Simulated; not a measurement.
**SnO2 (P4_2/mnm):H_i (bond centre, by O), thermodynamic levels from a 72-atom cell**

Wanted: the transition levels of a hydrogen interstitial in SnO2 (P4_2/mnm), from a cell of 72 host atoms with 1 H put in.

Program: an electronic-structure code. Level of theory: place-levels on r2SCAN runs: charge-transition levels and formation energies with image-charge correction and potential alignment at the atomic sites; PAW set soft_1. Results are calculated unless marked as measured.

**What experiment says.**

“Tunable Transparent Conductors Based on SnO2: Theoretical and Experimental Studies of Codoping” (2024, pmc:11656248) quotes from earlier work for SnO2, rutile (undoped SnO2, value from earlier experiment): band gap (band gap of undoped SnO2, quoted experimental value) about 3.6 eV [Literature value quoted in passing in the theory part as a benchmark; sample form …].

Report form: the programs' logs are mostly left out.

## (1) Starting point

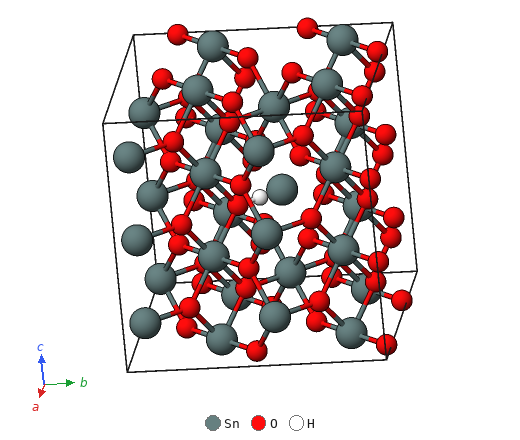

The cell as given, slightly off an axis (tin teal, oxygen red, hydrogen white). Some periodic images of atoms are drawn too.

The cell holds 73 atoms: 24 Sn, 48 O and 1 H. Cell: a = 9.516 Å, b = 9.516 Å, c = 9.602 Å, α = 90.0°, β = 90.0°, γ = 90.0°. It derives from SnO2 (space group P4_2/mnm). Nearest the centre at fractional (0.326, 0.674, 0.500): H73 at 0.00 Å, O28 at 1.03 Å, Sn25 at 1.03 Å, O29 at 2.31 Å, O35 at 2.31 Å, O36 at 2.31 Å, O30 at 2.31 Å, Sn62 at 2.83 Å.

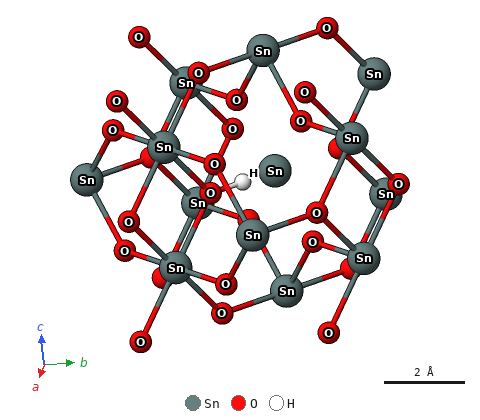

The atoms within 5 Å of the centre.

Known beforehand: the electronic dielectric constant, (4.60, 4.60, 4.91), and the static one, (13.48, 13.48, 10.42), from a response run on this crystal (DFPT, PBEsol) at that run's own cell.

The cell's shortest repeat is 9.5 Å.

## (2) The runs of each charge state

A transition level is the Fermi level at which two charge states cost the same, so each charge needs its own total energy, at its own relaxed structure.

Random displacements of about 0.05 Å break the site symmetry at the start, so that the relaxation can reach a distorted minimum if there is one. Forces are taken at one point at (¼, ¼, ¼). The cell holds 1 electron more than the neutral one, with a uniform background that keeps it neutral on the whole.

The sampling was tested on the host first: at the k-points planned (1x1x1 shifted 0.25 0.25 0.25) its energy lies 0.000 eV an atom from the dense-mesh value, under the bound of 0.02 eV set for this test; that bounds the host's error, not the defect's.

One state's input; the others differ in charge, spin, start and seed, and in occupations where the table says so.

File qm1.relax/input.yaml:

```yaml
crystal:
  lattice:
    - [9.51550307, 0.0, 0.0]
    - [0.0, 9.51550307, 0.0]
    - [0.0, 0.0, 9.60204439]
  atoms:
    - { symbol: Sn, position: [0.25, 0.25, 0.16666667] }
    - { symbol: Sn, position: [0.0, 0.0, 0.0] }
[... 6 atom lines left out ...]
    - { symbol: O, position: [0.09702862, 0.40297138, 0.5] }
[... 2 atom lines left out ...]
    - { symbol: O, position: [0.34702862, 0.34702862, 0.33333333] }
[... 5 atom lines left out ...]
    - { symbol: O, position: [0.34702862, 0.34702862, 0.66666667] }
    - { symbol: Sn, position: [0.25, 0.75, 0.16666667] }
[... 2 atom lines left out ...]
    - { symbol: O, position: [0.40297138, 0.59702862, 0.16666667] }
[... 2 atom lines left out ...]
    - { symbol: Sn, position: [0.25, 0.75, 0.5] }
[... 1 atom line left out ...]
    - { symbol: O, position: [0.09702862, 0.90297138, 0.5] }
    - { symbol: O, position: [0.40297138, 0.59702862, 0.5] }
    - { symbol: O, position: [0.15297138, 0.65297138, 0.33333333] }
    - { symbol: O, position: [0.34702862, 0.84702862, 0.33333333] }
    - { symbol: Sn, position: [0.25, 0.75, 0.83333333] }
[... 2 atom lines left out ...]
    - { symbol: O, position: [0.40297138, 0.59702862, 0.83333333] }
    - { symbol: O, position: [0.15297138, 0.65297138, 0.66666667] }
    - { symbol: O, position: [0.34702862, 0.84702862, 0.66666667] }
[... 25 atom lines left out ...]
    - { symbol: Sn, position: [0.5, 0.5, 0.33333333] }
    - { symbol: O, position: [0.59702862, 0.90297138, 0.5] }
[... 1 atom line left out ...]
    - { symbol: O, position: [0.65297138, 0.65297138, 0.33333333] }
[... 2 atom lines left out ...]
    - { symbol: Sn, position: [0.5, 0.5, 0.66666667] }
[... 2 atom lines left out ...]
    - { symbol: O, position: [0.65297138, 0.65297138, 0.66666667] }
[... 1 atom line left out ...]
    - { symbol: H, position: [0.326493, 0.673507, 0.5] }
  host:
    repeats: [2, 2, 3]
    atoms:
      - { symbol: Sn, position: [0.5, 0.5, 0.5] }
      - { symbol: Sn, position: [0.0, 0.0, 0.0] }
      - { symbol: O, position: [0.19405723, 0.80594277, 0.5] }
      - { symbol: O, position: [0.80594277, 0.19405723, 0.5] }
      - { symbol: O, position: [0.30594277, 0.30594277, 0.0] }
      - { symbol: O, position: [0.69405723, 0.69405723, 0.0] }
total_charge: -1
basis:
  ecutwfc: 500
  xc_grid: 2
hamiltonian:
  xc: r2scan
  pseudopotentials: { kind: paw, paw: { folder: soft_1 } }
kpoints:
  mp_grid: { grid: [1, 1, 1], shift: [0.25, 0.25, 0.25] }
scf:
  occupations: { method: fixed }
  max_iter: 60
output:
  forces: true
  charged_corrections:
    epsilon: [4.6, 4.6, 4.91]
    static_epsilon: [13.48, 13.48, 10.42]
    defect_position: [0.326493, 0.673507, 0.5]
relax:
  f_tol: 0.02
  max_steps: 80
  random_displacement: { amplitude: 0.05, seed: 5342 }
checkpoint:
  write: "../qm1.relax.run"
  compress: false
  write_wavefunctions: true
  write_every: 100000
```

Command:

```sh
> dft run input.yaml --threads 8 --pin off --max-ram 15073MiB --backend cpu --events-out ev --progress --plain --runs-dir out
```

The relaxed structure is kept and the sampling changed to a 2×2×2 shifted mesh.

The run of this state that the levels use, under r2SCAN:

File qm1.point/input.yaml:

```yaml
crystal:
  checkpoint: "../qm1.relax.run"
  host: checkpoint
total_charge: -1
basis:
  ecutwfc: 500
  xc_grid: 2
hamiltonian:
  xc: r2scan
  pseudopotentials: { kind: paw, paw: { folder: soft_1 } }
kpoints:
  mp_grid: { grid: [2, 2, 2], shift: [0.5, 0.5, 0.5] }
scf:
  occupations: { method: fermi_dirac, width: 0.01 }
  max_iter: 60
output:
  forces: true
  eigenvalues: true
  charged_corrections:
    epsilon: [4.6, 4.6, 4.91]
    static_epsilon: [13.48, 13.48, 10.42]
    defect_position: [0.326493, 0.673507, 0.5]
  eigenstates: { localisation: true }
  populations: true
  band_densities: [{ bands: [v1, v1] }, { bands: [c1, c1] }]
  write_density: true
  write_potential: true
  volumetric_format: npy
  elf: true
checkpoint:
  read: "../qm1.relax.run"
  write: "../qm1.point.run"
  compress: false
  write_wavefunctions: false
  write_every: 100000
```

Relaxations under r2SCAN at one point at (¼, ¼, ¼); times on 8 threads of Arm Neoverse N1, shared host:

```tsv
charge	moment (μB)	occupations	outcome	steps	largest displacement against the far atoms (Å)	time
−1	0	fixed	converged	14	1.51	5.9 min
0	1	fixed	converged	13	1.51	12 min
+1	0	fixed	converged	14	1.51	5.8 min
```

Single points under r2SCAN at a 2×2×2 shifted mesh; times on 8 threads of Arm Neoverse N1, shared host:

```tsv
charge	moment (μB)	occupations	outcome	time
−1	0	fermi-dirac	converged	3.1 min
0	1	fermi-dirac	converged	6.5 min
+1	0	fermi-dirac	converged	2.5 min
```

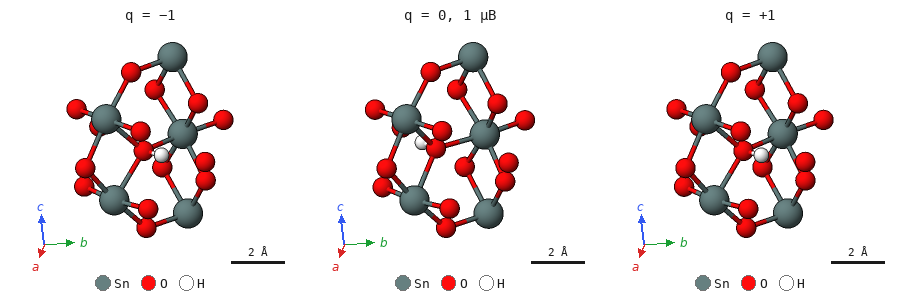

The structures near the centre after relaxation with r2SCAN, by charge. Bonds to atoms that aren't drawn are left out.

Distances (Å) from H73 to the nearest atoms after relaxation with r2SCAN:

```tsv
charge	moment (μB)	1.	2.	3.	4.	5.	6.
−1	0	O 0.99	O 2.07	O 2.32	O 2.33	Sn 2.42	O 2.50
0	1	O 0.98	O 2.08	O 2.32	O 2.33	Sn 2.42	O 2.50
+1	0	O 0.99	O 2.09	O 2.32	O 2.32	Sn 2.42	O 2.50
```

## (3) Levels against the band edges, r2SCAN

A charged cell interacts with its images and the background, and its potential has another zero than the host's. place-levels removes the first by a point-charge model, screened by the static dielectric constant since the ions have relaxed around the charge, and the second by comparing potentials at atoms far from the defect.

The host is a run of the defect-free crystal in the same cutoffs, grids and k-points, so that basis and sampling errors cancel in part in the differences. The host is run in a cell of 6 atoms on a matching mesh. Its band edges are searched through the zone by a band path, so the gap is smaller than, or equal to, that on the mesh. Chemical potentials are energies per atom of H (H2 molecule), run with the same functional and cutoff.

File levels.point.yaml:

```yaml
host:
  run: host.point.run
states: [qm1.point.run, q0_M1.point.run, qp1.point.run]
geometry_from:
  qm1.point.run: qm1.relax.run
  q0_M1.point.run: q0_M1.relax.run
  qp1.point.run: qp1.relax.run
  host.point.run: host.relax.run
chemical_potentials:
  H:
    energy: -15.945394
    dataset: "<sha256 of the dataset>"
epsilon: [4.6, 4.6, 4.91]
static_epsilon: [13.48, 13.48, 10.42]
vertical:
  - { from: qm1.point.run, to: qm1.point_neutral.run }
  - { from: qp1.point.run, to: qp1.point_neutral.run }
```

Command:

```sh
> dft place-levels levels.point.yaml -- --threads 8 --pin off --max-ram 15073MiB
```

Run time: 0.5 s. Hardware: 8 threads of Arm Neoverse N1, shared host.

Levels between the charges placed, in eV above the valence top:

```tsv
	gap (eV)	(+1/0)	(0/−1)
r2SCAN	1.80	1.81	1.80
```

Corrections by state:

```tsv
charge	moment (μB)	image terms and alignment (eV)	band filling (eV)	ε used	over the lowest of its charge, as the program ranks them, band filling apart (eV)
+1	0.0	0.186	-	principal values (10.42, 13.48, 13.48)	0.000
0	1.0	0.000	-0.853	-	0.000
−1	0.0	-0.017	-1.911	principal values (10.42, 13.48, 13.48)	0.000
```

The charged structures listed were also run neutral, and place-levels reads from each pair, by the potential or the spins, how wide the charge is by which they differ; that can be the carrier of either run.

```tsv
charge	rms radius (Å)	spread where it is widest against the cell (Å)	wide from (Å)	reading
+1	7.0	4.13	1.66	wide
−1	7.0	4.13	1.66	wide
```

The neutral runs of these pairs need not share the spin of the lowest neutral state, and very wide values only mean spread over the cell.

From the program's caveats on the states, each cut to its opening words:

- charge +1, −1: it parts from the run at its places by a charge that spreads by about 4.1 Å along one vector (1.7 Å or more is wide), by its potential at epsilon [4.6, 4.6, [...]
- charge +1: its displacements don't fall off away from the defect: farther atoms stand 0.019 Å off the host's places
- charge 0 (1 μB): a band-filling correction moves a carrier to the host's band edge, which changes its energy by -0.853 eV
- charge 0 (1 μB): its displacements don't fall off away from the defect: farther atoms stand 0.021 Å off the host's places
- charge 0 (1 μB): flagged: stability check not made
- charge −1: a band-filling correction moves a carrier to the host's band edge, which changes its energy by -1.911 eV
- charge −1: its alignment with the host at atomic sites is doubtful: the mean over the far sites moves by -0.0502 eV from their farther parts to their nearer, more than [...]
- charge −1: its displacements don't fall off away from the defect: farther atoms stand 0.023 Å off the host's places

The host's formation energy from the elements is -1.867 eV per atom; it sets how far the chemical potentials can move.

Limit set by the element alone; other compounds of these elements are not counted. Chemical potentials from the elements' reference states: O 0.00 eV, Sn -5.60 eV, H 0.00 eV. Formation energy by charge state (O-rich; gap 1.80 eV):

```tsv
charge	at valence top (eV)	at conduction bottom (eV)	correction included (eV)
+1	-1.77	0.03	0.19
0	0.04	0.04	-0.85
−1	1.84	0.04	-1.93
```

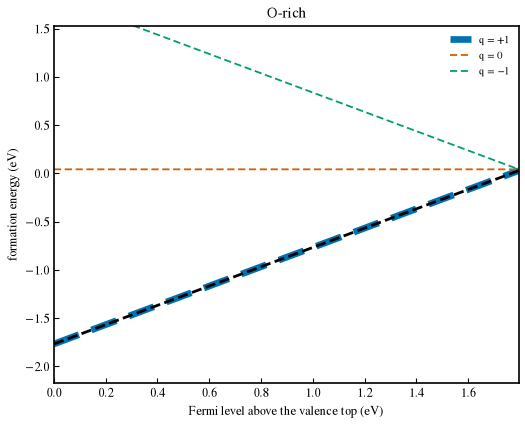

Formation energy against Fermi level; the thick line follows the lowest charge state.

Limit set by the element alone; other compounds of these elements are not counted. Chemical potentials from the elements' reference states: Sn 0.00 eV, O -2.80 eV, H 0.00 eV. Formation energies (Sn-rich), with the Fermi level at the valence top and at the conduction bottom (gap 1.80 eV):

```tsv
charge	at valence top (eV)	at conduction bottom (eV)	correction included (eV)
+1	-1.77	0.03	0.19
0	0.04	0.04	-0.85
−1	1.84	0.04	-1.93
```

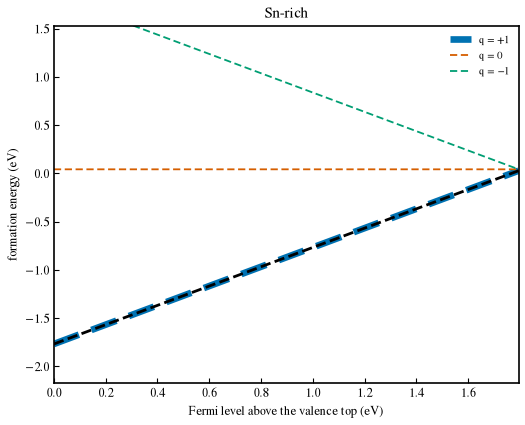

Formation energy against Fermi level; the thick line follows the lowest charge state.

The charge transition levels (eV, zero at the valence-band top of the host):

```tsv
	conduction bottom	valence top
H_i (bond centre, by O)	1.80	0.00
```

```tsv
	level	energy (eV)
H_i (bond centre, by O)	(+1/−1)	1.80
```

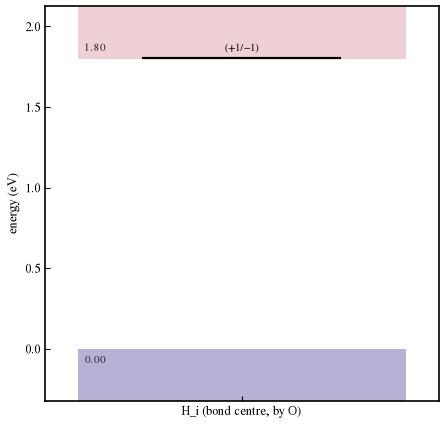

Charge transition levels. Shaded: valence and conduction bands.

## (4) The same at the relaxations' own k-points

The relaxations' own energies give the levels at their sampling, for comparison.

File levels.relax_mesh.yaml:

```yaml
host:
  run: host.relax.run
states: [qm1.relax.run, q0_M1.relax.run, qp1.relax.run]
chemical_potentials:
  H:
    energy: -15.945394
    dataset: "<sha256 of the dataset>"
```

Command:

```sh
> dft place-levels levels.relax_mesh.yaml -- --threads 8 --pin off --max-ram 15073MiB
```

Run time: 0.18 s. Hardware: 8 threads.

Levels between neighbouring charges, in eV above the valence top:

```tsv
	gap (eV)	(+1/0)	(0/−1)
one point at (¼, ¼, ¼)	1.80	1.81	1.80
a 2×2×2 shifted mesh	1.80	1.81	1.80
```

Going from one point at (¼, ¼, ¼) to a 2×2×2 shifted mesh moves formation energies against the elements by up to 0.00 eV; band-filling terms, which differ between samplings, are in these energies.

## (5) Outcome

```
gap of the host                                                          : 1.80 eV (r2SCAN)
level (plus 1/0)                                                         : 1.81 eV above the valence top, past the conduction bottom, not a change between lowest states (2.66 eV above the valence top without the band-filling term)
level (0/minus 1)                                                        : 1.80 eV above the valence top, at the conduction bottom, not a change between lowest states (2.85 eV above the valence top without the band-filling term)
lowest of the charges placed, just above the valence top (0.02 eV)       : +1
lowest of the charges placed, just below the conduction bottom (0.02 eV) : +1
lowest formation energy at mid-gap of the charges run, O-rich            : -0.87 eV
lowest formation energy at mid-gap of the charges run, Sn-rich           : -0.87 eV
```

Of the charges placed (−1, 0 and +1), +1 is the lowest from 0.02 eV above the valence top to 0.02 eV below the conduction bottom, a gap of 1.80 eV. Charges above +1 were not placed, so these runs say nothing of levels that involve them. States placed: +1 at 0 μB; 0 at 1 μB; −1 at 0 μB. Other spin states or structures, where not listed, weren't placed. The program finds carriers beyond a band edge of the host and adds a band-filling term at charge −1 (-1.91 eV) and 0 (-0.85 eV); steps to such a charge show no bound level, and a defect level inside a band would be read the same way. At charge −1, 0 and +1 the atom put in ends up to 1.5 Å from its starting place, so the name tells the start alone and the levels can join different sites. H is taken at its element; compounds, which aren't counted here, bound the chemical potentials and would shift these formation energies. Going from one point at (¼, ¼, ¼) to a 2×2×2 shifted mesh moves formation energies against the elements by up to 0.00 eV; band-filling terms, which differ between samplings, are in these energies. Levels were also placed, and are left out here, under PBEsol at 1x1x1 shifted 0.25 0.25 0.25, since its corrections are too large to trust. The program doubts the alignment of potentials for at least one state, a sign that the cell is small. Limits: r2SCAN makes the gap too small and tends to spread out bound carriers; where a gas molecule sets a chemical potential or the host's formation energy, its binding is uncorrected; spin–orbit coupling, which can matter with heavy atoms, is left out.

Computed beside measured:

```
                             quantity  measured           r2SCAN
band gap (least gap of the host) (eV)       3.6  1.80 (-1.80 eV)
```

Measured values from pmc:11656248 (2024).

How well it matches: The band gap is off by -1.80 eV. Local and semilocal functionals usually give gaps below the measured ones. Spin-orbit coupling, left out here, can change the gap with such heavy elements. Zero-point and thermal motion shift the measured gap.

[Logs are printed without paths, hosts, clocks, repeated set-up lines and the standing remarks that a program may print on its own settings, such as how far it seeks lower states.]

[Hosts, paths, dates, database ids (printed as entryN), source tags and the programs' standing remarks are cut or masked in the printed files.]

[Where a table of states has a column of steps, it counts the stored structures, which are thinned; the runs took as many ionic steps or more.]

[A defect's name tells the site on which it was built; relaxed atoms can leave that site.]

[For some hosts the program warned that the k-mesh of the response run may be too coarse for force constants and the static dielectric constant; such warnings are not shown here.]
